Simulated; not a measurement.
# MoSe$_{2}$: single-point calculation

MoSe$_{2}$ (P6₃/mmc, 6 atoms in the cell), computed with DFT, PBEsol, all-electron LAPW, scalar-relativistic; levels at fixed fractional wave vectors of a strained or displaced cell, no spin polarisation.

The structure derives from an entry of the Crystallography Open Database. It belongs to a series of runs on one base structure; here: film at in-plane strain +0.01. Figures and captions count atoms from 1; the log counts them from 0 in places.

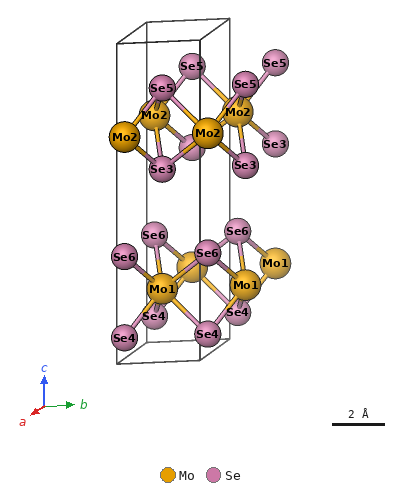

**Figure 1.** The input geometry (ball-and-stick view of the cell of the calculation, repeated 2 × 2 × 1, seen slightly off an axis; atoms are numbered from 1 in the order of the input). Near neighbours in the crystal (not all of them lie inside the picture): Mo has 6 Se at 2.52 Å; Se has 3 Mo at 2.52 Å.

## Summary

```tsv
quantity	value
outcome	converged
space group (tolerance 0.01 Å)	P6₃/mmc (194)
electrons in bands (core shells apart)	160
free energy	−484566.1671 eV
Fermi energy	13.070 eV
gap on the k-point mesh	0.87 eV
pressure	−1.41 GPa
largest force (length of the vector)	under 0.001 eV/Å
hardware	1 thread of Intel Xeon (Granite Rapids), 64 GiB of memory available, shared host
wall time	46 s
peak memory	0.66 GiB
```

## Input file
```yaml
crystal:
  lattice:
    - [3.30204144541, 0.0, 0.0]
    - [-1.6510207227, 2.85965177607, 0.0]
    - [0.0, 0.0, 13.046010385]
  atoms:
    - { symbol: Mo, position: [0.333333333333, 0.666666666667, 0.25] }
    - { symbol: Mo, position: [0.666666666667, 0.333333333333, 0.75] }
    - { symbol: Se, position: [0.333333333333, 0.666666666667, 0.623308980784] }
    - { symbol: Se, position: [0.666666666667, 0.333333333333, 0.123308980784] }
    - { symbol: Se, position: [0.333333333333, 0.666666666667, 0.876691019216] }
    - { symbol: Se, position: [0.666666666667, 0.333333333333, 0.376691019216] }
kpoints:
  mp_grid: { grid: [6, 6, 2] }
scf:
  occupations: { method: fixed }
  convergence: { dr2_threshold: 1.0e-10 }
hamiltonian:
  xc: pbesol
  pseudopotentials: { kind: all_electron, lapw: { basis_error: 0.0005 } }
output:
  forces: true
  stress: true
  eigenstates:
    kpoints:
      - [0.0, 0.0, 0.0]
      - [-0.367217599, 0.183608799, -3.0e-09]
      - [-0.1836088, -0.183608799, -3.0e-09]
      - [-0.1836088, 0.367217599, -3.0e-09]
      - [-0.666666667, 0.333333333, 0.0]
      - [0.0, 0.0, -0.5]
      - [-0.5, 0.0, 0.0]
      - [-0.5, 0.5, 0.0]
      - [0.0, -0.5, 0.0]
      - [-0.5, 0.0, -0.5]
      - [-0.5, 0.5, -0.5]
      - [0.0, -0.5, -0.5]
  eigenvalues: true
```

Launch command:
```bash
dft run input.yaml --threads 1 --pin off --max-ram 3072MiB --backend cpu --events-out ev --progress --plain --runs-dir out
```

## Log
```
LAPW: plane waves up to 9.011 Å⁻¹, error target 5.0e-4 eV per atom; small_component_spin mean_spin; Se in spheres of 1.247 Å, 24 of its electrons in bands, Dirac shells []; Mo in spheres of 1.276 Å, 32 of its electrons in bands, Dirac shells [] (how accurate: hamiltonian.pseudopotentials.lapw.basis_error, Limitations)
Engine: dft, x86_64-unknown-linux-gnu
Pseudopotentials: kind: all_electron
Pseudopotential: Mo, LAPW, valence charge 32, lapw/all_electron/scalar/gaussian/Mo, Koelling and Harmon's equation, gaussian nucleus
Pseudopotential: Se, LAPW, valence charge 24, lapw/all_electron/scalar/gaussian/Se, Koelling and Harmon's equation, gaussian nucleus
Functional definition: PBEsol
  exchange = pbesol_x
  correlation = pbesol_c
davidson cushion auto → on  (no smearing: the cushion is to keep the highest requested band from converging to the state above it; pin scf.eigensolver.cushion to override)
Crystal: 6 atoms, lattice volume = 123.189 Å³
Basis set: ecut = 309.36062257202747 eV, 1537 PW (Γ), exchange–correlation at level 2
Bands: 96, of which v1, the nominal top of the filled ones, is band 80 counted from 1 (79 counted from 0)
Symmetry: 24 space group operations
Space group: P63/mmc (ITA 194), of the structure as read, at distance tolerance 5.0e-5 Å
k-points: 14 of 72
Non-local potential: Mo, projectors of the file, none
Non-local potential: Se, projectors of the file, none
Initial density: superposition of atomic densities (chi_scale 0.1, normalization cell, long waves kept (reshape's long-wave potential 0.20 eV rms))
Initial wavefunctions: plane waves of lowest kinetic energy (no species holds an atomic orbital)
Functional: x = pbesol(κ = 0.804, μ = 0.12345679012345678), c = pbesol(β = 0.046)
iter 1 solved again at ethr=2.70e-3 eV; its pass at ethr=1.00e-1 eV (dr2=4.32e0 eV) is discarded
SCF iter   1: F=—  HF=-484568.125178 eV  |F-HF|=—  |Δ(HF+E_count)|=         —  Δρ=5.11e-2  dr2=4.32e0  ethr=2.70e-3  ⟨swp⟩=2.0  Hψ=8271  notcnv=0
preconditioner: auto → Resta (q_TF=auto, 2.850 Å⁻¹)  ε∞=4.3  [insulator: Δε(μ)=0.785 eV  Ē_g=10.971 eV  n_scr=52 (ndim 8)  ℏωp=20.1 eV  f_vac=0.137  ε∞_Penn≈4.3]
SCF iter   2: F=—  HF=-484567.268251 eV  |F-HF|=—  |Δ(HF+E_count)|=   8.57e-1  Δρ=3.27e-2  dr2=6.31e0  ethr=2.70e-3  ⟨swp⟩=2.9  Hψ=4213  notcnv=0
SCF iter   3: F=—  HF=-484566.326382 eV  |F-HF|=—  |Δ(HF+E_count)|=   9.42e-1  Δρ=1.65e-2  dr2=5.02e-1  ethr=2.70e-3  ⟨swp⟩=2.4  Hψ=3734  notcnv=0
iter 4 solved again at ethr=1.74e-5 eV; its pass at ethr=3.14e-4 eV (dr2=2.78e-2 eV) is discarded
SCF iter   4: F=—  HF=-484566.171355 eV  |F-HF|=—  |Δ(HF+E_count)|=         —  Δρ=2.58e-3  dr2=2.78e-2  ethr=1.74e-5  ⟨swp⟩=2.0  Hψ=7258  notcnv=0
the basis was enlarged: its passes take 1.2 MiB over the memory plan, 1 of 1 planned eigensolver slots
SCF iter   5: F=—  HF=-484566.167994 eV  |F-HF|=—  |Δ(HF+E_count)|=   3.36e-3  Δρ=1.61e-3  dr2=6.43e-3  ethr=1.74e-5  ⟨swp⟩=2.9  Hψ=4245  notcnv=0
SCF iter   6: F=—  HF=-484566.167138 eV  |F-HF|=—  |Δ(HF+E_count)|=   8.55e-4  Δρ=8.76e-4  dr2=2.10e-3  ethr=4.02e-6  ⟨swp⟩=2.2  Hψ=4204  notcnv=0
SCF iter   7: F=—  HF=-484566.167074 eV  |F-HF|=—  |Δ(HF+E_count)|=   6.41e-5  Δρ=1.99e-4  dr2=1.67e-4  ethr=1.31e-6  ⟨swp⟩=3.0  Hψ=4265  notcnv=0
SCF iter   8: F=—  HF=-484566.167099 eV  |F-HF|=—  |Δ(HF+E_count)|=   2.50e-5  Δρ=1.32e-4  dr2=5.60e-5  ethr=1.04e-7  ⟨swp⟩=3.0  Hψ=4327  notcnv=0
SCF iter   9: F=—  HF=-484566.167099 eV  |F-HF|=—  |Δ(HF+E_count)|=   3.26e-7  Δρ=2.20e-5  dr2=9.39e-7  ethr=3.50e-8  ⟨swp⟩=3.0  Hψ=4354  notcnv=0
SCF iter  10: F=—  HF=-484566.167100 eV  |F-HF|=—  |Δ(HF+E_count)|=   1.03e-6  Δρ=5.03e-6  dr2=4.23e-8  ethr=5.87e-10  ⟨swp⟩=3.6  Hψ=4571  notcnv=0
SCF iter  11: F=—  HF=-484566.167100 eV  |F-HF|=—  |Δ(HF+E_count)|=   4.73e-8  Δρ=1.59e-6  dr2=3.76e-9  ethr=3.41e-11 (applied; sched 2.64e-11)  ⟨swp⟩=3.8  Hψ=4586  notcnv=0
SCF iter  12: F=—  HF=-484566.167100 eV  |F-HF|=—  |Δ(HF+E_count)|=   2.04e-9  Δρ=7.04e-7  dr2=1.39e-9  ethr=3.18e-11 (applied; sched 2.35e-12)  ⟨swp⟩=3.0  Hψ=4327  notcnv=0
SCF iter  13: F=-484566.167100 eV  HF=-484566.167100 eV  |F-HF|=2.91e-10  |Δ(HF+E_count)|=  2.33e-10  Δρ=1.79e-7  dr2=6.09e-11  ethr=3.06e-11 (applied; sched 1.00e-12)  ⟨swp⟩=2.0  Hψ=4200  notcnv=0
SCF 1 converged in 13 iterations: F = -484566.167100 eV  dr2 = 6.09e-11
```

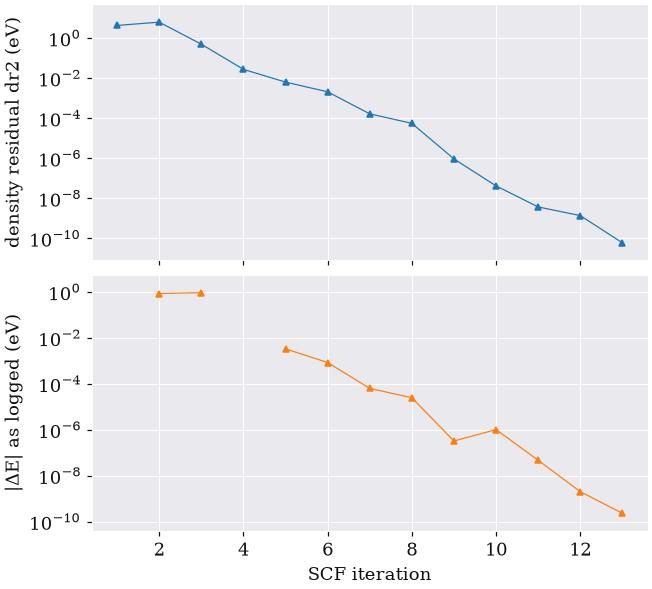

**Figure 2.** Convergence of the self-consistent field: density residual dr2 and size of the energy change against the SCF iteration. The residual falls almost steadily, with no more than small rises.

```
NSCF: frozen V_eff on 12 k-points
SCF converged after 13 iterations
Free energy (F): -484566.167100 eV
Harris-Foulkes:  -484566.167100 eV  (|F-HF|=2.91e-10)
Internal energy: -484566.167100 eV  (E = F + TS)
E sigma→0 (E₀):  -484566.167100 eV
Fermi energy:    13.069846 eV
--- Per-component energies (eV) ---
  E_band       = -16635.912170
  E_kinetic    = 498777.275676
  E_xc         = -16025.708502
  E_electrostatic = -967317.734274  (all electrons and nuclei)
  E_smearing   = -0.000000  (= −TS)
  E_closure    = 0.000000  (closes the sum)
  E_atoms      = -484522.973163  (free atoms, spherical and without spin; not in F)
  Σ components = -484566.167100   (vs F -484566.167100, Δ=0.00e0)
  Basis errors (estimates in eV, not in F): energy 2.2e-4 per atom: plane waves 2.0e-4 (1.1e-4 summed), levels above the bands 0.0e0, relativity 1.5e-8, radial functions 2.2e-5, core shells 7.2e-10; eigenvalues (radial functions only) 1.0e-6; not estimated: angular momenta, meshes, grids; target (lapw.basis_error) 5.0e-4; muffin-tin radii Se 1.247 Å, Mo 1.276 Å
--- Forces (eV/Å), atoms counted from 1 ---
  atom   1  Mo    -0.00000000     0.00000000     0.00000000
  atom   2  Mo    -0.00000000    -0.00000000    -0.00000000
  atom   3  Se     0.00000000     0.00000000    -0.00028823
  atom   4  Se     0.00000000    -0.00000000    -0.00028823
  atom   5  Se    -0.00000000     0.00000000     0.00028823
  atom   6  Se     0.00000000    -0.00000000     0.00028823
  max |Σ_I F_I| component: 2.31e-18 eV/Å
--- Stress (GPa, compression-positive) ---
       -2.119888       0.000000       0.000000
        0.000000      -2.119888      -0.000000
        0.000000      -0.000000       0.004737
  P = ⅓ Tr σ = -1.4117 GPa (-14.117 kbar)
--- Band table (eV; the first three rows and the last of 14) ---
  k-point 0: bands = ["-459.7055", "-459.7055", "-362.6910", "-362.6910", "-362.6632", "-362.6632", "-362.6632", "-362.6632", "-204.8456", "-204.8456", "-204.8456", "-204.8456", "-204.8390", "-204.8390", "-204.8200", "-204.8200", "-204.8200", "-204.8200", "-194.5926", "-194.5926", "-194.5926", "-194.5926", "-134.2739", "-134.2739", "-134.2739", "-134.2739", "-134.2739", "-134.2739", "-134.2739", "-134.2739", "-134.2251", "-134.2251", "-134.2251", "-134.2251", "-48.0340", "-48.0340", "-34.7189", "-34.7189", "-34.7189", "-34.7189", "-34.7185", "-34.7185", "-34.7185", "-34.7185", "-34.6850", "-34.6850", "-34.6848", "-34.6848", "-34.6840", "-34.6840", "-34.6838", "-34.6838", "-34.6714", "-34.6711", "-34.6690", "-34.6688", "-22.2191", "-22.2191", "-22.0350", "-22.0350", "-22.0350", "-22.0350", "-1.7443", "-1.4972", "-0.7574", "-0.3798", "6.6390", "7.6772", "9.7847", "10.4616", "10.4616", "10.4750", "10.4750", "11.4602", "11.4602", "11.5003", "11.5003", "12.0214", "12.2245", "13.0698", "15.5299", "15.5299", "15.5863", "15.5863", "15.7442", "15.7442", "15.9185", "15.9185", "18.1652", "18.6991", "20.8758", "21.1738", "21.2606", "22.8175", "23.3119", "23.3119"]
  k-point 1: bands = ["-459.7055", "-459.7055", "-362.6910", "-362.6910", "-362.6632", "-362.6632", "-362.6632", "-362.6632", "-204.8456", "-204.8456", "-204.8456", "-204.8456", "-204.8390", "-204.8390", "-204.8200", "-204.8200", "-204.8200", "-204.8200", "-194.5926", "-194.5926", "-194.5926", "-194.5926", "-134.2739", "-134.2739", "-134.2739", "-134.2739", "-134.2739", "-134.2739", "-134.2739", "-134.2739", "-134.2251", "-134.2251", "-134.2251", "-134.2251", "-48.0340", "-48.0340", "-34.7189", "-34.7189", "-34.7189", "-34.7189", "-34.7185", "-34.7185", "-34.7185", "-34.7185", "-34.6849", "-34.6849", "-34.6849", "-34.6849", "-34.6839", "-34.6839", "-34.6839", "-34.6839", "-34.6713", "-34.6713", "-34.6689", "-34.6689", "-22.2191", "-22.2191", "-22.0350", "-22.0350", "-22.0350", "-22.0350", "-1.6408", "-1.6408", "-0.5501", "-0.5501", "7.0637", "7.0637", "10.4682", "10.4682", "10.4682", "10.4682", "10.7515", "10.7515", "11.4803", "11.4803", "11.4803", "11.4803", "12.8839", "12.8839", "15.5474", "15.5474", "15.5474", "15.5474", "15.8418", "15.8418", "15.8418", "15.8418", "18.4684", "18.4684", "21.0211", "21.0211", "21.8170", "21.8170", "23.5197", "23.5197"]
  k-point 2: bands = ["-459.7055", "-459.7055", "-362.6910", "-362.6910", "-362.6632", "-362.6632", "-362.6632", "-362.6632", "-204.8456", "-204.8456", "-204.8456", "-204.8456", "-204.8390", "-204.8390", "-204.8200", "-204.8200", "-204.8200", "-204.8200", "-194.5926", "-194.5926", "-194.5926", "-194.5926", "-134.2739", "-134.2739", "-134.2739", "-134.2739", "-134.2739", "-134.2739", "-134.2739", "-134.2739", "-134.2251", "-134.2251", "-134.2251", "-134.2251", "-48.0283", "-48.0283", "-34.7187", "-34.7187", "-34.7187", "-34.7186", "-34.7179", "-34.7178", "-34.7175", "-34.7175", "-34.6852", "-34.6851", "-34.6850", "-34.6849", "-34.6845", "-34.6843", "-34.6841", "-34.6839", "-34.6709", "-34.6707", "-34.6684", "-34.6682", "-22.2046", "-22.2046", "-22.1013", "-22.1013", "-22.0500", "-22.0500", "-1.3718", "-1.1336", "-0.5409", "-0.2017", "7.0758", "8.0909", "9.3320", "9.5807", "9.6467", "10.3179", "10.8169", "10.8523", "10.9195", "10.9765", "11.3977", "12.0242", "12.2639", "12.4454", "14.6405", "14.9475", "15.2159", "15.2181", "15.3165", "15.4472", "15.9547", "16.1326", "19.6152", "20.1998", "21.5002", "21.9575", "22.1633", "22.3632", "22.5795", "22.8045"]
  k-point 13: bands = ["-459.7055", "-459.7055", "-362.6910", "-362.6910", "-362.6632", "-362.6632", "-362.6632", "-362.6632", "-204.8456", "-204.8456", "-204.8456", "-204.8456", "-204.8390", "-204.8390", "-204.8200", "-204.8200", "-204.8200", "-204.8200", "-194.5926", "-194.5926", "-194.5926", "-194.5926", "-134.2740", "-134.2740", "-134.2740", "-134.2740", "-134.2740", "-134.2740", "-134.2740", "-134.2740", "-134.2251", "-134.2251", "-134.2251", "-134.2251", "-48.0083", "-48.0083", "-34.7170", "-34.7170", "-34.7162", "-34.7162", "-34.7160", "-34.7160", "-34.7158", "-34.7158", "-34.6865", "-34.6865", "-34.6856", "-34.6856", "-34.6850", "-34.6850", "-34.6844", "-34.6844", "-34.6691", "-34.6691", "-34.6665", "-34.6665", "-22.2331", "-22.2331", "-22.1986", "-22.1986", "-22.1535", "-22.1535", "0.4262", "0.4262", "0.5326", "0.5326", "7.5427", "7.5427", "8.0525", "8.0525", "8.6300", "8.6300", "9.0145", "9.0145", "9.8811", "9.8811", "10.5452", "10.5452", "12.6414", "12.6414", "14.1410", "14.1410", "15.2239", "15.2239", "15.7869", "15.7869", "16.9841", "16.9841", "19.2538", "19.2538", "19.9858", "19.9858", "21.5630", "21.5630", "23.5216", "23.5216"]
```

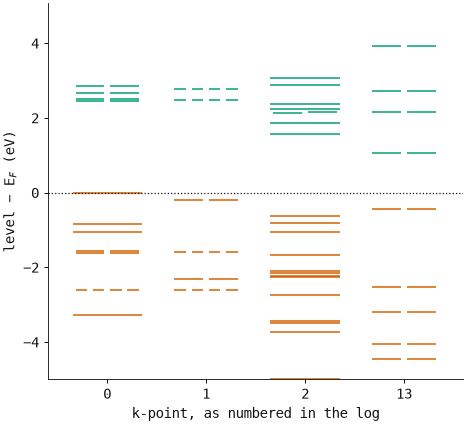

**Figure 3.** Kohn–Sham levels near the Fermi level (dotted) at the few k-points that the log prints; levels within 0.02 eV of each other stand side by side. Among these points the highest filled and lowest empty levels are 1.07 eV apart; the gap on the full mesh, 0.87 eV, has an edge at a point that isn't printed.
